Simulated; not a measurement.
# AlGaAs2: a test of stability by relaxation, part 4 of 4

The task, for AlGaAs2: disturb the structure and relax it again and break the symmetry and see whether a relaxation comes back.

DFT PBEsol, scalar-relativistic, plane waves, PAW. Earlier steps stand in the parts before.

### Step 8. Relaxing from there

Input file input.yaml:

```yaml
crystal:
  lattice:
    - [2.004269419, 1.1571654886, 6.5443087535]
    - [-2.004269419, 1.1571654886, 6.5443087535]
    - [0.0, -2.3143309772, 6.5443087535]
  atoms:
    - { symbol: Al, position: [1.0709215928, 1.0459633525, 0.8203865154] }
    - { symbol: Ga, position: [0.453809781, 0.5270201762, 0.5133443521] }
    - { symbol: As, position: [0.1133920977, 0.0869313618, 0.2132422966] }
    - { symbol: As, position: [0.6118775285, 0.5900861094, 0.703027836] }
basis:
  ecutwfc: 420
kpoints:
  mp_grid: { grid: [6, 6, 6] }
hamiltonian:
  xc: pbesol
scf:
  occupations: { method: gaussian, width: 0.05 }
output:
  forces: true
  stress: true
  eigenvalues: true
  write_density: true
  write_potential: true
  elf: true
  volumetric_format: npy
relax:
  adjacent_minimum: "off"
  f_tol: 0.01
  max_steps: 80
```

Launch:

```console
> dft run input.yaml --threads 1 --pin off --max-ram 2560MiB --backend cpu --events-out ev --progress --plain --runs-dir out
```

Log:

```text
Warning: output.stress: scf.convergence.dr2_threshold = 1e-7 eV (the SCF's general default) is looser than the 4e-10 eV advised for a printed stress (1e-10 eV for each atom of the cell: 4). What an SCF threshold leaves in a stress goes as its square root, and in the free energy as the threshold itself, and one threshold admits the most on a small cell: of the crystals measured, under no hybrid functional and no lock of the moments, on runs that ended without the residual-converged pass, on stresses that held no estimate of that error, the worst erred by over 100 MPa in a component at 1e-7 eV an atom and by under 5 at 1e-10. Every solve of this run answers to scf.convergence.dr2_threshold, and the tensor of one is reported: a single SCF on the reported geometry and on this run's grids (its basis.xc_grid and basis.ecutrho_ratio typed), with scf.convergence.dr2_threshold at 4e-10 eV or tighter, prints it and tightens no other solve. Else set scf.convergence.dr2_threshold to 4e-10 eV or tighter. The threshold is an SCF's pass mark: one that does not reach it within its budget of iterations ends unconverged, or closes short of it on a stop that the run arms, and scf.convergence.dr2_threshold's page says what that costs each kind of run
Warning: RAYON_NUM_THREADS=1 ignored (pool sized by the plan → 1); use --threads N
basis.fft_grid_basis auto: the FFT boxes are laid along the combinations [[1, -1, 0], [0, 1, 0], [0, -1, 1]] of the cell's own vectors, 4.009, 6.941 and 4.009 Å long. The dense box has 27×48×27 points. Along the cell's own vectors, as sized, it would have 48×48×48, 3.16 times as many. basis.fft_grid_basis: typed keeps the cell's own vectors: state it where this run's energies or levels are differenced outside the engine with another run's, or held beside a run that keeps those vectors. Those combinations have planes normal to reciprocal vector 3, as the cell's own vectors have. Each planar average written beside output.write_density, output.write_potential has a row for each plane of the box: 27. The volumetric files lie along those combinations, not along the cell's own vectors: a cube or XSF file states them, and fields.json those of NumPy files.
[... 8 set-up lines as earlier in the session ...]
Crystal: 4 atoms, lattice volume = 91.068 Å³
Basis set: ecut = 420 eV, 1779 PW (Γ), FFT grids on a1−a2, a2, −a2+a3, exchange–correlation on 54×96×54 points (8 copies of the dense FFT grid, shifted against one another)
Bands: 28, of which v1, the nominal top of the filled ones, is band 23 counted from 1 (22 counted from 0)
[... 2 set-up lines as earlier in the session ...]
k-points: 112 of 216 (time reversal used)
[... 13 set-up lines as earlier in the session ...]
SCF iter   1: F=—  HF=-13891.272068 eV  |F-HF|=—  |Δ(HF+E_count)|=         —  Δρ=2.81e-3  dr2=1.24e-2  ethr=1.77e-3  ⟨swp⟩=6.4  Hψ=13916  notcnv=0
preconditioner: auto → LDOS  [metal: Δε(μ)=0.027 eV  Ē_g=12.307 eV  σ=0.050 eV  W_gap=0.30  n_scr=28 (ndim 8)  ℏωp=19.8 eV  f_vac=0.017  D(μ)=1.19/eV (n_scr^D=2)  β→1.0]
SCF iter   2: F=—  HF=-13891.271278 eV  |F-HF|=—  |Δ(HF+E_count)|=   7.90e-4  Δρ=1.55e-3  dr2=1.79e-3  ethr=2.70e-5  ⟨swp⟩=2.0  Hψ=7068  notcnv=0  defer=100
SCF iter   3: F=—  HF=-13891.269734 eV  |F-HF|=—  |Δ(HF+E_count)|=   1.54e-3  Δρ=6.25e-4  dr2=2.76e-4  ethr=3.88e-6  ⟨swp⟩=2.0  Hψ=5955  notcnv=0  defer=100
SCF iter   4: F=—  HF=-13891.269478 eV  |F-HF|=—  |Δ(HF+E_count)|=   2.56e-4  Δρ=1.23e-4  dr2=2.36e-5  ethr=6.00e-7  ⟨swp⟩=2.0  Hψ=5614  notcnv=0  defer=100
SCF iter   5: F=—  HF=-13891.269468 eV  |F-HF|=—  |Δ(HF+E_count)|=   9.49e-6  Δρ=4.31e-5  dr2=2.55e-6  ethr=5.13e-8  ⟨swp⟩=2.0  Hψ=5616  notcnv=0  defer=100
SCF iter   6: F=-13891.269468 eV  HF=-13891.269468 eV  |F-HF|=1.60e-7  |Δ(HF+E_count)|=   7.34e-7  Δρ=1.09e-5  dr2=2.81e-7  ethr=5.43e-9  ⟨swp⟩=12.9  Hψ=28706  notcnv=0
SCF 1 converged in 6 iterations: F = -13891.269468 eV  dr2 = 2.81e-7
relax step   1: F+E_penalty+E_count = -13891.26946759 eV  Δ(F+E_penalty+E_count) = +0.000e0 eV  max|allowed force component| = 3.845e0 eV/Å  Δτ_max = 0.0000 Å  (6 SCF iters, dr2 threshold 2.50e-6 eV, accepted)
[... 2 set-up lines as earlier in the session ...]
iter 1 solved again at ethr=1.99e-4 eV; its pass at ethr=3.10e-3 eV (dr2=9.17e-2 eV) is discarded
SCF iter   1: F=—  HF=-13893.308961 eV  |F-HF|=—  |Δ(HF+E_count)|=         —  Δρ=1.12e-2  dr2=9.22e-2  ethr=1.99e-4  ⟨swp⟩=1.1  Hψ=14132  notcnv=0  defer=84
preconditioner: auto → Resta (q_TF=auto, 2.435 Å⁻¹)  ε∞=3.6  [insulator: Δε(μ)=0.053 eV  Ē_g=12.374 eV  σ=0.050 eV  W_gap=0.54  n_scr=28 (ndim 8)  ℏωp=19.8 eV  f_vac=0.016  D(μ)=0.18/eV (n_scr^D=0)  ε∞_Penn≈3.6]
SCF iter   2: F=—  HF=-13893.291429 eV  |F-HF|=—  |Δ(HF+E_count)|=   1.75e-2  Δρ=5.86e-3  dr2=2.48e-2  ethr=1.99e-4  ⟨swp⟩=2.3  Hψ=3847  notcnv=0  defer=84
preconditioner: auto → Kerker (q_TF=auto, 2.435 Å⁻¹)  [metal: Δε(μ)=0.035 eV  Ē_g=12.324 eV  σ=0.050 eV  W_gap=0.38  n_scr=28 (ndim 8)  ℏωp=19.8 eV  f_vac=0.016  D(μ)=0.22/eV (n_scr^D=0)]
SCF iter   3: F=—  HF=-13893.287552 eV  |F-HF|=—  |Δ(HF+E_count)|=   3.88e-3  Δρ=1.17e-3  dr2=1.16e-3  ethr=5.39e-5  ⟨swp⟩=2.0  Hψ=4937  notcnv=0  defer=84
SCF iter   4: F=—  HF=-13893.286740 eV  |F-HF|=—  |Δ(HF+E_count)|=   8.12e-4  Δρ=6.19e-4  dr2=4.49e-4  ethr=2.53e-6  ⟨swp⟩=2.0  Hψ=5631  notcnv=0  defer=88
SCF iter   5: F=—  HF=-13893.286716 eV  |F-HF|=—  |Δ(HF+E_count)|=   2.44e-5  Δρ=1.97e-4  dr2=5.84e-5  ethr=2.17e-7  ⟨swp⟩=13.2  Hψ=29052  notcnv=0
SCF iter   6: F=-13893.286693 eV  HF=-13893.286695 eV  |F-HF|=2.08e-6  |Δ(HF+E_count)|=   2.04e-5  Δρ=9.21e-5  dr2=1.49e-5  ethr=1.27e-7  ⟨swp⟩=12.1  Hψ=35262  notcnv=0
SCF 2 converged in 6 iterations: F = -13893.286693 eV  dr2 = 1.49e-5
relax step   2: F+E_penalty+E_count = -13893.28669317 eV  Δ(F+E_penalty+E_count) = -2.017e0 eV  max|allowed force component| = 3.640e0 eV/Å  Δτ_max = 0.1948 Å  (6 SCF iters, dr2 threshold 1.00e-4 eV, accepted)
SCF iter   1: F=—  HF=-13894.741664 eV  |F-HF|=—  |Δ(HF+E_count)|=         —  Δρ=1.01e-2  dr2=7.48e-2  ethr=1.82e-3  ⟨swp⟩=5.2  Hψ=9961  notcnv=0  defer=35
preconditioner: auto → Resta (q_TF=auto, 2.435 Å⁻¹)  ε∞=3.6  [insulator: Δε(μ)=0.387 eV  Ē_g=12.390 eV  σ=0.050 eV  W_gap=1.00  n_scr=28 (ndim 8)  ℏωp=19.8 eV  f_vac=0.022  D(μ)=0.00/eV (n_scr^D=0)  ε∞_Penn≈3.6]
SCF iter   2: F=—  HF=-13894.731965 eV  |F-HF|=—  |Δ(HF+E_count)|=   9.70e-3  Δρ=5.57e-3  dr2=2.30e-2  ethr=1.63e-4  ⟨swp⟩=2.0  Hψ=4471  notcnv=0  defer=111
SCF iter   3: F=—  HF=-13894.728963 eV  |F-HF|=—  |Δ(HF+E_count)|=   3.00e-3  Δρ=7.41e-4  dr2=5.34e-4  ethr=5.00e-5  ⟨swp⟩=3.0  Hψ=5986  notcnv=0  defer=111
SCF iter   4: F=—  HF=-13894.728579 eV  |F-HF|=—  |Δ(HF+E_count)|=   3.85e-4  Δρ=3.62e-4  dr2=1.23e-4  ethr=1.16e-6  ⟨swp⟩=2.0  Hψ=5599  notcnv=0  defer=111
SCF iter   5: F=—  HF=-13894.728590 eV  |F-HF|=—  |Δ(HF+E_count)|=   1.10e-5  Δρ=1.21e-4  dr2=1.49e-5  ethr=2.17e-7  ⟨swp⟩=12.0  Hψ=24767  notcnv=0
SCF iter   6: F=-13894.728587 eV  HF=-13894.728586 eV  |F-HF|=9.45e-7  |Δ(HF+E_count)|=   3.95e-6  Δρ=4.63e-5  dr2=2.13e-6  ethr=3.23e-8  ⟨swp⟩=11.4  Hψ=31056  notcnv=0
SCF 3 converged in 6 iterations: F = -13894.728587 eV  dr2 = 2.13e-6
relax step   3: F+E_penalty+E_count = -13894.72858654 eV  Δ(F+E_penalty+E_count) = -1.442e0 eV  max|allowed force component| = 2.144e0 eV/Å  Δτ_max = 0.1957 Å  (6 SCF iters, dr2 threshold 1.00e-4 eV, accepted)
SCF iter   1: F=—  HF=-13895.244131 eV  |F-HF|=—  |Δ(HF+E_count)|=         —  Δρ=7.84e-3  dr2=5.70e-2  ethr=1.29e-3  ⟨swp⟩=5.1  Hψ=10140  notcnv=0  defer=83
preconditioner: auto → Resta (q_TF=auto, 2.435 Å⁻¹)  ε∞=3.6  [insulator: Δε(μ)=0.835 eV  Ē_g=12.407 eV  σ=0.050 eV  W_gap=1.00  n_scr=28 (ndim 8)  ℏωp=19.8 eV  f_vac=0.025  D(μ)=0.00/eV (n_scr^D=0)  ε∞_Penn≈3.6]
SCF iter   2: F=—  HF=-13895.237345 eV  |F-HF|=—  |Δ(HF+E_count)|=   6.79e-3  Δρ=4.37e-3  dr2=1.58e-2  ethr=1.24e-4  ⟨swp⟩=2.0  Hψ=4428  notcnv=0  defer=112
SCF iter   3: F=—  HF=-13895.235843 eV  |F-HF|=—  |Δ(HF+E_count)|=   1.50e-3  Δρ=8.10e-4  dr2=7.20e-4  ethr=3.43e-5  ⟨swp⟩=2.0  Hψ=3959  notcnv=0  defer=112
SCF iter   4: F=—  HF=-13895.235747 eV  |F-HF|=—  |Δ(HF+E_count)|=   9.56e-5  Δρ=3.31e-4  dr2=1.03e-4  ethr=1.57e-6  ⟨swp⟩=2.0  Hψ=5065  notcnv=0  defer=112
SCF iter   5: F=—  HF=-13895.235695 eV  |F-HF|=—  |Δ(HF+E_count)|=   5.24e-5  Δρ=1.21e-4  dr2=1.50e-5  ethr=2.17e-7  ⟨swp⟩=13.0  Hψ=27319  notcnv=0
SCF iter   6: F=-13895.235699 eV  HF=-13895.235701 eV  |F-HF|=2.15e-6  |Δ(HF+E_count)|=   6.67e-6  Δρ=4.47e-5  dr2=2.25e-6  ethr=3.26e-8  ⟨swp⟩=11.0  Hψ=28150  notcnv=0
SCF 4 converged in 6 iterations: F = -13895.235699 eV  dr2 = 2.25e-6
relax step   4: F+E_penalty+E_count = -13895.23569915 eV  Δ(F+E_penalty+E_count) = -5.071e-1 eV  max|allowed force component| = 3.084e-1 eV/Å  Δτ_max = 0.1949 Å  (6 SCF iters, dr2 threshold 1.00e-4 eV, accepted)
SCF iter   1: F=—  HF=-13895.279863 eV  |F-HF|=—  |Δ(HF+E_count)|=         —  Δρ=1.20e-2  dr2=4.85e-2  ethr=1.16e-3  ⟨swp⟩=4.3  Hψ=9527  notcnv=0  defer=91
preconditioner: auto → Resta (q_TF=auto, 2.435 Å⁻¹)  ε∞=3.5  [insulator: Δε(μ)=0.820 eV  Ē_g=12.519 eV  σ=0.050 eV  W_gap=1.00  n_scr=28 (ndim 8)  ℏωp=19.8 eV  f_vac=0.026  D(μ)=0.00/eV (n_scr^D=0)  ε∞_Penn≈3.5]
SCF iter   2: F=—  HF=-13895.272565 eV  |F-HF|=—  |Δ(HF+E_count)|=   7.30e-3  Δρ=6.16e-3  dr2=1.43e-2  ethr=1.06e-4  ⟨swp⟩=2.0  Hψ=4478  notcnv=0  defer=112
SCF iter   3: F=—  HF=-13895.271094 eV  |F-HF|=—  |Δ(HF+E_count)|=   1.47e-3  Δρ=6.25e-4  dr2=2.83e-4  ethr=3.11e-5  ⟨swp⟩=2.1  Hψ=4938  notcnv=0  defer=112
SCF iter   4: F=—  HF=-13895.270998 eV  |F-HF|=—  |Δ(HF+E_count)|=   9.62e-5  Δρ=3.70e-4  dr2=8.38e-5  ethr=6.15e-7  ⟨swp⟩=2.0  Hψ=4486  notcnv=0  defer=112
SCF iter   5: F=—  HF=-13895.270938 eV  |F-HF|=—  |Δ(HF+E_count)|=   5.95e-5  Δρ=1.14e-4  dr2=7.95e-6  ethr=1.82e-7  ⟨swp⟩=2.0  Hψ=4323  notcnv=0  defer=112
SCF iter   6: F=-13895.270935 eV  HF=-13895.270935 eV  |F-HF|=2.45e-7  |Δ(HF+E_count)|=   3.01e-6  Δρ=2.18e-5  dr2=4.27e-7  ethr=1.29e-8  ⟨swp⟩=13.9  Hψ=27200  notcnv=0
SCF 5 converged in 6 iterations: F = -13895.270935 eV  dr2 = 4.27e-7
relax step   5: F+E_penalty+E_count = -13895.27093511 eV  Δ(F+E_penalty+E_count) = -3.524e-2 eV  max|allowed force component| = 4.381e-2 eV/Å  Δτ_max = 0.1256 Å  (6 SCF iters, dr2 threshold 5.94e-6 eV, accepted)
SCF iter   1: F=—  HF=-13895.271428 eV  |F-HF|=—  |Δ(HF+E_count)|=         —  Δρ=1.00e-3  dr2=4.28e-4  ethr=7.16e-6  ⟨swp⟩=2.9  Hψ=6559  notcnv=0  defer=112
preconditioner: auto → Resta (q_TF=auto, 2.435 Å⁻¹)  ε∞=3.5  [insulator: Δε(μ)=0.813 eV  Ē_g=12.495 eV  σ=0.050 eV  W_gap=1.00  n_scr=28 (ndim 8)  ℏωp=19.8 eV  f_vac=0.027  D(μ)=0.00/eV (n_scr^D=0)  ε∞_Penn≈3.5]
SCF iter   2: F=—  HF=-13895.271354 eV  |F-HF|=—  |Δ(HF+E_count)|=   7.39e-5  Δρ=5.21e-4  dr2=1.27e-4  ethr=9.31e-7  ⟨swp⟩=1.0  Hψ=4032  notcnv=0  defer=112
SCF iter   3: F=—  HF=-13895.271330 eV  |F-HF|=—  |Δ(HF+E_count)|=   2.35e-5  Δρ=5.00e-5  dr2=2.85e-6  ethr=2.76e-7  ⟨swp⟩=2.0  Hψ=4480  notcnv=0  defer=112
SCF iter   4: F=—  HF=-13895.271313 eV  |F-HF|=—  |Δ(HF+E_count)|=   1.76e-5  Δρ=2.66e-5  dr2=5.54e-7  ethr=6.19e-9  ⟨swp⟩=3.0  Hψ=5599  notcnv=0  defer=112
SCF iter   5: F=-13895.271312 eV  HF=-13895.271312 eV  |F-HF|=3.90e-8  |Δ(HF+E_count)|=   4.43e-7  Δρ=8.68e-6  dr2=7.20e-8  ethr=2.61e-10  ⟨swp⟩=13.1  Hψ=26449  notcnv=0
SCF 6 converged in 5 iterations: F = -13895.271312 eV  dr2 = 7.20e-8
relax step   6: F+E_penalty+E_count = -13895.27131230 eV  Δ(F+E_penalty+E_count) = -3.772e-4 eV  max|allowed force component| = 1.808e-2 eV/Å  Δτ_max = 0.0105 Å  (5 SCF iters, dr2 threshold 1.20e-7 eV, accepted)
SCF iter   1: F=—  HF=-13895.271362 eV  |F-HF|=—  |Δ(HF+E_count)|=         —  Δρ=1.58e-4  dr2=1.33e-5  ethr=2.12e-7  ⟨swp⟩=2.0  Hψ=6270  notcnv=0  defer=111
preconditioner: auto → Resta (q_TF=auto, 2.435 Å⁻¹)  ε∞=3.5  [insulator: Δε(μ)=0.816 eV  Ē_g=12.491 eV  σ=0.050 eV  W_gap=1.00  n_scr=28 (ndim 8)  ℏωp=19.8 eV  f_vac=0.027  D(μ)=0.00/eV (n_scr^D=0)  ε∞_Penn≈3.5]
SCF iter   2: F=—  HF=-13895.271343 eV  |F-HF|=—  |Δ(HF+E_count)|=   1.94e-5  Δρ=8.15e-5  dr2=3.74e-6  ethr=2.88e-8  ⟨swp⟩=1.0  Hψ=4035  notcnv=0  defer=111
SCF iter   3: F=—  HF=-13895.271342 eV  |F-HF|=—  |Δ(HF+E_count)|=   9.31e-7  Δρ=8.71e-6  dr2=1.18e-7  ethr=8.13e-9  ⟨swp⟩=2.7  Hψ=4313  notcnv=0  defer=111
SCF iter   4: F=-13895.271342 eV  HF=-13895.271342 eV  |F-HF|=6.09e-9  |Δ(HF+E_count)|=   1.74e-8  Δρ=2.67e-6  dr2=8.57e-9  ethr=2.17e-10  ⟨swp⟩=11.0  Hψ=18818  notcnv=0
SCF 7 converged in 4 iterations: F = -13895.271342 eV  dr2 = 8.57e-9
relax step   7: F+E_penalty+E_count = -13895.27134212 eV  Δ(F+E_penalty+E_count) = -2.982e-5 eV  max|allowed force component| = 3.068e-4 eV/Å  Δτ_max = 0.0018 Å  (4 SCF iters, accepted)
SCF converged after 4 iterations
Free energy (F): -13895.271342 eV
Harris-Foulkes:  -13895.271342 eV  (|F-HF|=6.09e-9)
Internal energy: -13895.271342 eV  (E = F + TS)
E sigma→0 (E₀):  -13895.271342 eV
Fermi energy:    7.506303 eV
--- Per-component energies (eV) ---
  E_band       = -594.406187
  E_kinetic    = 345.876965
  E_local      = -6401.575773  (includes V_loc(G=0)·N_el)
  E_nonlocal   = -899.731172
  E_hartree    = 3280.498563
  E_xc         = -265.056479
  E_vxc        = -245.556087  (∫ρ·V_xc dr)
  E_paw        = -5991.265575  (= ΣΔE_a)
  E_vpaw       = 45.585081  (= ΣTr[D̂ρ^β])
  E_aug_tail   = -0.000129  (compensation charges beyond the density's cutoff)
  E_ewald      = -3966.832716
  E_core_change = 2.814974  (= ΣΔE_core)
  E_smearing   = -0.000000  (= −TS)
  E_closure    = 0.000000  (closes the sum)
  Σ components = -13895.271342   (vs F -13895.271342, Δ=0.00e0)
--- Forces (eV/Å), atoms counted from 1 ---
  atom   1  Al    -0.00008906    -0.00013399    -0.00002272
  atom   2  Ga     0.00030691     0.00003026    -0.00015987
  atom   3  As    -0.00021122     0.00014179     0.00023222
  atom   4  As    -0.00000612    -0.00003710    -0.00005182
  max |Σ_I F_I| component: 2.19e-6 eV/Å
--- Stress (GPa, compression-positive) ---
        0.028800      -0.000236       0.000161
       -0.000236       0.028558      -0.000124
        0.000161      -0.000115      -0.119637
  P = ⅓ Tr σ = -0.0208 GPa (-0.208 kbar)
--- Band table (eV; the first three rows and the last of 112) ---
  k-point 0: bands = ["-27.7724", "-27.7724", "-27.7521", "-27.7498", "-27.7498", "-27.6260", "-27.6130", "-27.6130", "-27.5941", "-27.5941", "-7.5281", "-7.4761", "-7.4761", "-7.4119", "-7.4119", "-5.2063", "-3.5990", "0.9832", "6.0946", "6.0947", "7.0738", "7.0975", "7.0976", "7.9130", "8.9463", "11.0618", "11.0657", "11.0658"]
  k-point 1: bands = ["-27.7724", "-27.7721", "-27.7519", "-27.7499", "-27.7498", "-27.6258", "-27.6132", "-27.6130", "-27.5941", "-27.5938", "-7.5299", "-7.4827", "-7.4694", "-7.4154", "-7.4111", "-4.9339", "-3.4360", "1.1716", "4.5010", "5.0183", "5.7877", "6.5251", "6.6167", "9.4367", "10.0573", "10.6836", "11.6462", "11.9198"]
  k-point 2: bands = ["-27.7725", "-27.7714", "-27.7515", "-27.7501", "-27.7497", "-27.6254", "-27.6134", "-27.6131", "-27.5941", "-27.5931", "-7.5450", "-7.4832", "-7.4579", "-7.4217", "-7.4077", "-4.1993", "-3.1330", "1.2570", "2.8789", "3.3376", "5.3409", "5.4502", "5.7012", "9.3874", "9.8440", "11.1527", "12.5863", "13.1565"]
  k-point 111: bands = ["-27.7724", "-27.7724", "-27.7521", "-27.7498", "-27.7498", "-27.6259", "-27.6130", "-27.6130", "-27.5941", "-27.5941", "-7.5296", "-7.4761", "-7.4761", "-7.4119", "-7.4119", "-4.7244", "-4.3971", "3.0099", "3.6385", "6.3720", "6.3721", "6.6508", "6.6510", "8.6636", "9.3961", "11.7195", "11.7199", "11.8743"]
--- Relaxed structure (7 steps of the walk, 7 accepted, 0 SCFs on fresh bases) ---
  F+E_penalty+E_count = -13895.27134212 eV   max|allowed force component| = 3.068e-4 eV/Å
  atoms:
    - { symbol: Al, position: [0.9997794594000919, 0.9997477285733262, 0.9997183468102263] }
    - { symbol: Ga, position: [0.500108332421013, 0.5001466789797241, 0.5001708936172692] }
    - { symbol: As, position: [0.12495729658413088, 0.12497890794422406, 0.12501184803715065] }
    - { symbol: As, position: [0.6251559115947639, 0.6251276844027255, 0.6250999116353532] }
```

Run time: 4.5 min. Hardware: 1 thread of Oxide Virtual Turin-like (Zen 5), shared host; peak memory 0.57 GiB.

Relaxation path:

| step | energy from step 1 (eV/cell) | largest force component (eV/Å) |
| --- | --- | --- |
| 1 | 0.0000 | 3.8453 |
| 2 | -2.0172 | 3.6395 |
| 3 | -3.4591 | 2.1435 |
| 4 | -3.9662 | 0.3084 |
| 5 | -4.0015 | 0.0438 |
| 6 | -4.0018 | 0.0181 |
| 7 | -4.0019 | 0.0003 |

Step 1 is the start.

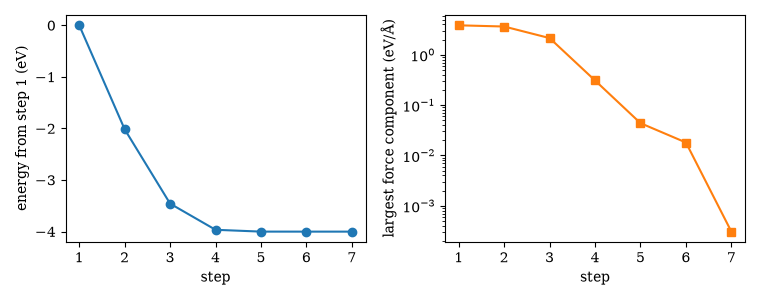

Energy and largest force along the relaxation.

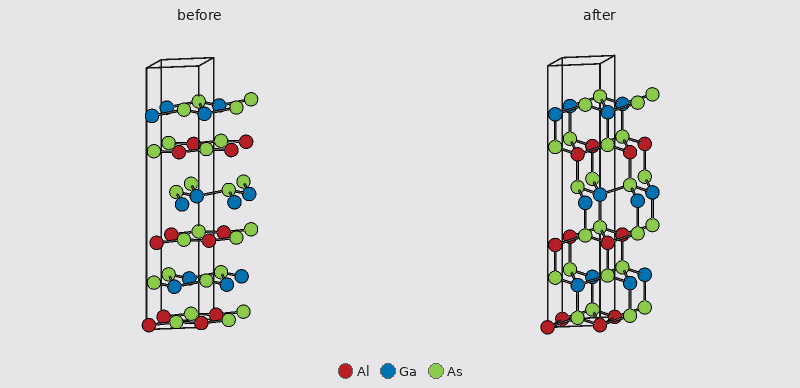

Before and after, at one scale.

Axes a, b and c in the maps are those of this run's conventional cell (a, b, c = 4.009, 4.009, 19.633 Å).

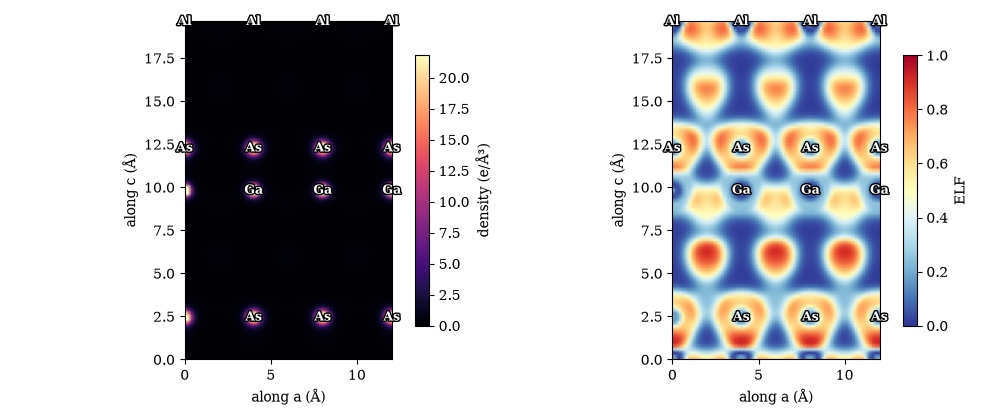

Density (left) and ELF (right) in a lattice plane of the grid's cell (edges 4.01 and 19.63 Å, at 0.000 of the third edge), which holds Al and Ga and As. Only atoms in the plane are labelled; the density scale stops at 21.81 e/Å³. Both are smooth fields of the valence electrons: close to the nuclei they are not physical.

Maxima of ELF outside the ion cores: 0.92 on the Al–As line, 1.0 Å from Al; 0.78 on the As–Ga line, 1.1 Å from As.

### Step 9. Results

This closing draws on all 4 parts. Changes of volume or cell count from the first structure of part 1.

| quantity | value |
| --- | --- |
| cost of the disturbance (test of stability by relaxation, step 3) | 41.2 meV/atom |
| end of the relaxation, from the reference (test of stability by relaxation, step 3) | -0.0 meV/atom |
| final space group (test of stability by relaxation, step 3) | R3m (tolerance 0.05 Å; reference R3m) |
| volume change (test of stability by relaxation, step 3) | +0.03 % |
| cost of the disturbance (test of stability by relaxation, step 6) | 1000.5 meV/atom |
| end of the relaxation, from the reference (test of stability by relaxation, step 6) | -0.0 meV/atom |
| final space group (test of stability by relaxation, step 6) | R3m (tolerance 0.05 Å; reference R3m) |

Test of stability by relaxation, step 3: the relaxation returns to the undisturbed structure, within 1.5 meV/atom: a sign of a true local minimum against this disturbance. Test of stability by relaxation, step 6: the relaxation returns to the undisturbed structure, within 1.5 meV/atom: a sign of a true local minimum against this disturbance.
